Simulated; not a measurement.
**A series of single points on ZrO$_{2}$**

System: ZrO$_{2}$ (Pnma, 12 atoms in the cell).
Method: DFT LDA, scalar-relativistic, plane waves, PAW, PAW set soft_1, no spin polarisation.

The 8 runs differ only in the geometry, by a shift of atoms along one path in a fixed cell. The shift s is measured from run 5: O9 moves along the Cartesian direction (0.00, 0.00, −1.00), and O10, O11 and O12 with it in fixed proportion. The structure derives from a Materials Project entry.

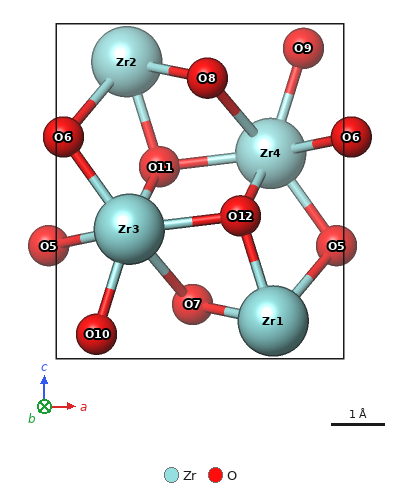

Figure 1. The structure of run 5 (ball-and-stick view of the cell of the calculation, along the b axis; atoms are numbered from 1 in the order of the input).

### Input of run 5
```yaml
crystal:
  lattice:
    - [5.443400732, 0.0, 0.0]
    - [0.0, 3.2388853118, 0.0]
    - [0.0, 0.0, 6.3367277657]
  atoms:
    - { symbol: Zr, position: [0.7543755766, 0.25, 0.1131268323] }
    - { symbol: Zr, position: [0.2456244234, 0.75, 0.8868731677] }
    - { symbol: Zr, position: [0.2543755766, 0.25, 0.3868731677] }
    - { symbol: Zr, position: [0.7456244234, 0.75, 0.6131268323] }
    - { symbol: O, position: [0.9743363865, 0.75, 0.3377933686] }
    - { symbol: O, position: [0.0256636135, 0.25, 0.6622066314] }
    - { symbol: O, position: [0.4743363865, 0.75, 0.1622066314] }
    - { symbol: O, position: [0.5256636135, 0.25, 0.8377933686] }
    - { symbol: O, position: [0.859469911, 0.75, 0.9266332374] }
    - { symbol: O, position: [0.140530089, 0.25, 0.0733667626] }
    - { symbol: O, position: [0.359469911, 0.75, 0.5733667626] }
    - { symbol: O, position: [0.640530089, 0.25, 0.4266332374] }
basis:
  ecutwfc: 520.0
kpoints:
  mp_grid: { grid: [4, 8, 4] }
hamiltonian:
  xc: lda
  pseudopotentials: { kind: paw, paw: { folder: soft_1 } }
scf:
  occupations: { method: gaussian, width: 0.05 }
output:
  forces: true
  stress: true
  eigenvalues: true
```

Command:
```bash
dft run input.yaml --threads 4 --pin off --max-ram 8192MiB --backend cpu --events-out ev --progress --plain --runs-dir out
```

Lattice vectors (Å) and fractional positions of run 5:
```
   5.443401    0.000000    0.000000
   0.000000    3.238885    0.000000
   0.000000    0.000000    6.336728
Zr  0.754376  0.250000  0.113127
Zr  0.245624  0.750000  0.886873
Zr  0.254376  0.250000  0.386873
Zr  0.745624  0.750000  0.613127
O   0.974336  0.750000  0.337793
O   0.025664  0.250000  0.662207
O   0.474336  0.750000  0.162207
O   0.525664  0.250000  0.837793
O   0.859470  0.750000  0.926633
O   0.140530  0.250000  0.073367
O   0.359470  0.750000  0.573367
O   0.640530  0.250000  0.426633
```

Run 6 differs from it as follows:
```diff
-    - { symbol: O, position: [0.859469911, 0.75, 0.9266332374] }
-    - { symbol: O, position: [0.140530089, 0.25, 0.0733667626] }
-    - { symbol: O, position: [0.359469911, 0.75, 0.5733667626] }
-    - { symbol: O, position: [0.640530089, 0.25, 0.4266332374] }
+    - { symbol: O, position: [0.859469911, 0.75, 0.9167943716] }
+    - { symbol: O, position: [0.140530089, 0.25, 0.0832056284] }
+    - { symbol: O, position: [0.359469911, 0.75, 0.5832056284] }
+    - { symbol: O, position: [0.640530089, 0.25, 0.4167943716] }
```

### Results, with one run withheld

```tsv
run	shift s of O9 (Å)	free energy per atom, from the lowest run given (meV)	pressure (GPa)	gap on the mesh (eV)	force along the path (eV/Å)
1	−0.2496	184.93	22.19	3.22	16.737
2	−0.1871	107.21	18.50	3.27	13.090
3	−0.1248	49.30	15.72	3.17	9.144
4	−0.0624	12.85	13.95	3.02	4.821
5	0.0000	0.00	13.29	2.87	0.034
6	0.0623	?	?	?	?
7	0.1248	55.96	15.72	2.48	−11.200
8	0.1872	131.13	19.04	2.28	−17.811
```

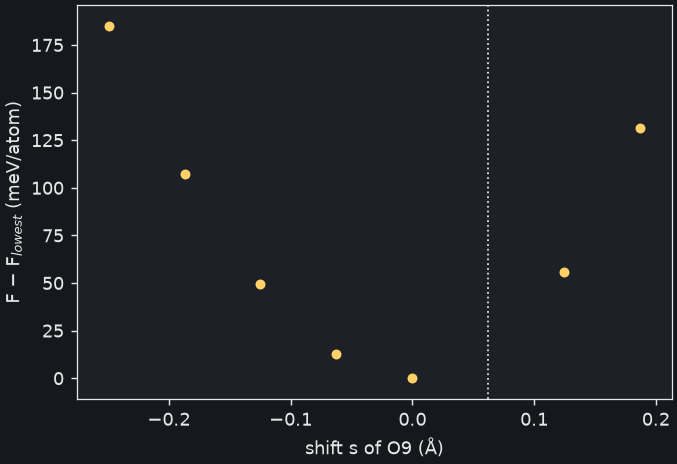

Figure 2. Free energy per atom of the runs given; the dotted line marks run 6.

What should run 6 give?

A cubic polynomial in the coordinate, fitted to the 7 runs given, misses them by at most 0.42 meV per atom. With x = s + 0.0446, it reads F = 6.3871 − 293.13 x + 3174.7 x² + 1758.3 x³ (meV per atom). At run 6 it gives 13.48 meV per atom, and the run itself gives 13.37. The slope of the fit gives a force −dF/ds of −5.351 eV/Å along the path (summed over the atoms that move), and the printed forces give −5.276 eV/Å. The fit has its minimum at s = −0.0001 Å. The gap on the mesh lies between 2.28 eV (run 8) and 3.27 eV (run 2); run 6 has 2.70 eV. These are gaps of this functional on this mesh, which can miss the band edges; they aren't the measured gap.

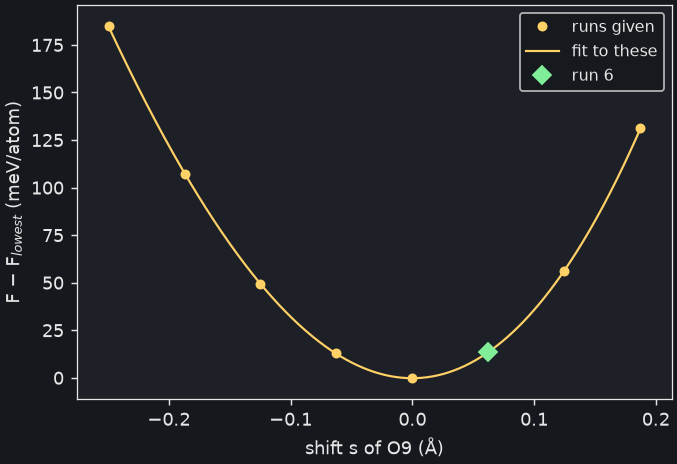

Figure 3. The fit and the withheld run.

### Output, shortened to warnings, some set-up lines, iterations and results (run 6)
```
Warning: [file] the record states the generating functional pbe (its physics header spells it `PBE`), which answers neither for hamiltonian.xc's functional nor for the lda family's — results may be inconsistent (PPs are generated against a specific XC)
Warning: [file] the record states the generating functional pbe (its physics header spells it `PBE`), which answers neither for hamiltonian.xc's functional nor for the lda family's — results may be inconsistent (PPs are generated against a specific XC)
Basis set: ecut = 520 eV, 3015 PW (Γ)
Symmetry: 8 space group operations
k-points: 45 of 128
Initial density: superposition of atomic densities (chi_scale 0.1, normalization cell, long waves kept (reshape's long-wave potential 0.00 eV rms))
[...]
SCF iter   1: F=—  HF=-20774.178752 eV  |F-HF|=—  |Δ(HF+E_count)|=         —  Δρ=6.06e-2  dr2=2.89e0  ethr=3.10e-3  ⟨swp⟩=5.9  Hψ=10316  notcnv=0  defer=1
SCF iter   2: F=—  HF=-20773.942763 eV  |F-HF|=—  |Δ(HF+E_count)|=   2.36e-1  Δρ=3.18e-2  dr2=6.49e-1  ethr=3.01e-3  ⟨swp⟩=2.7  Hψ=4622  notcnv=0  defer=221
SCF iter   3: F=—  HF=-20773.916978 eV  |F-HF|=—  |Δ(HF+E_count)|=   2.58e-2  Δρ=1.39e-2  dr2=1.68e-1  ethr=6.76e-4  ⟨swp⟩=2.6  Hψ=4551  notcnv=0  defer=221
SCF iter   4: F=—  HF=-20773.889383 eV  |F-HF|=—  |Δ(HF+E_count)|=   2.76e-2  Δρ=2.45e-3  dr2=4.48e-3  ethr=1.75e-4  ⟨swp⟩=2.0  Hψ=4077  notcnv=0  defer=221
SCF iter   5: F=—  HF=-20773.889947 eV  |F-HF|=—  |Δ(HF+E_count)|=   5.63e-4  Δρ=1.39e-3  dr2=1.49e-3  ethr=4.66e-6  ⟨swp⟩=2.0  Hψ=4102  notcnv=0  defer=86
SCF iter   6: F=—  HF=-20773.889743 eV  |F-HF|=—  |Δ(HF+E_count)|=   2.03e-4  Δρ=2.13e-4  dr2=2.45e-5  ethr=1.55e-6  ⟨swp⟩=2.0  Hψ=3820  notcnv=0  defer=45
SCF iter   7: F=—  HF=-20773.889748 eV  |F-HF|=—  |Δ(HF+E_count)|=   4.36e-6  Δρ=2.83e-5  dr2=6.73e-7  ethr=2.56e-8  ⟨swp⟩=2.5  Hψ=4739  notcnv=0  defer=45
SCF iter   8: F=-20773.889747 eV  HF=-20773.889747 eV  |F-HF|=1.19e-9  |Δ(HF+E_count)|=   2.75e-8  Δρ=3.34e-6  dr2=8.49e-9  ethr=1.04e-10  ⟨swp⟩=9.1  Hψ=11085  notcnv=0
SCF 1 converged in 8 iterations: F = -20773.889747 eV  dr2 = 8.49e-9
SCF converged after 8 iterations
Free energy (F): -20773.889747 eV
Harris-Foulkes:  -20773.889747 eV  (|F-HF|=1.19e-9)
Internal energy: -20773.889747 eV  (E = F + TS)
E sigma→0 (E₀):  -20773.889747 eV
Fermi energy:    15.993535 eV
--- Per-component energies (eV) ---
  E_band       = 2.143663
  E_kinetic    = 2642.827083
  E_local      = -3547.173290  (includes V_loc(G=0)·N_el)
  E_nonlocal   = 743.126339
  E_hartree    = 1192.714600
  E_xc         = -1194.278119
  E_vxc        = -1475.991758  (∫ρ·V_xc dr)
  E_paw        = -12650.645992  (= ΣΔE_a)
  E_vpaw       = -746.077186  (= ΣTr[D̂ρ^β])
  E_aug_tail   = 0.001711  (compensation charges beyond the density's cutoff)
  E_ewald      = -7962.719052
  E_core_change = 2.256972  (= ΣΔE_core)
  E_smearing   = -0.000000  (= −TS)
  E_closure    = 0.000000  (closes the sum)
  Σ components = -20773.889747   (vs F -20773.889747, Δ=0.00e0)
--- Forces (eV/Å), atoms counted from 1 ---
  atom   1  Zr     0.11335564     0.00000000    -0.51643739
  atom   2  Zr    -0.11335564     0.00000000     0.51643739
  atom   3  Zr     0.11335564     0.00000000     0.51643739
  atom   4  Zr    -0.11335564     0.00000000    -0.51643739
  atom   5  O      0.06360832     0.00000000    -0.07765795
  atom   6  O     -0.06360832     0.00000000     0.07765795
  atom   7  O      0.06360832     0.00000000     0.07765795
  atom   8  O     -0.06360832     0.00000000    -0.07765795
  atom   9  O      0.18285978     0.00000000     1.31902127
  atom  10  O     -0.18285978     0.00000000    -1.31902127
  atom  11  O      0.18285978     0.00000000    -1.31902127
  atom  12  O     -0.18285978     0.00000000     1.31902127
  max |Σ_I F_I| component: 2.78e-17 eV/Å
--- Stress (GPa, compression-positive) ---
       12.553723       0.000000       0.000000
        0.000000      12.072188       0.000000
        0.000000       0.000000      16.899759
  P = ⅓ Tr σ = 13.8419 GPa (138.419 kbar)
```

The program warns: the PAW datasets were made with another functional.

Time and hardware: 8 timed runs behind this (LDA single point; inputs of 12 atoms) needed 7 to 7.3 s of wall time each (median 7.1 s), on 4 threads of Arm Neoverse V2. The hosts were shared with other jobs. The program was a development build.
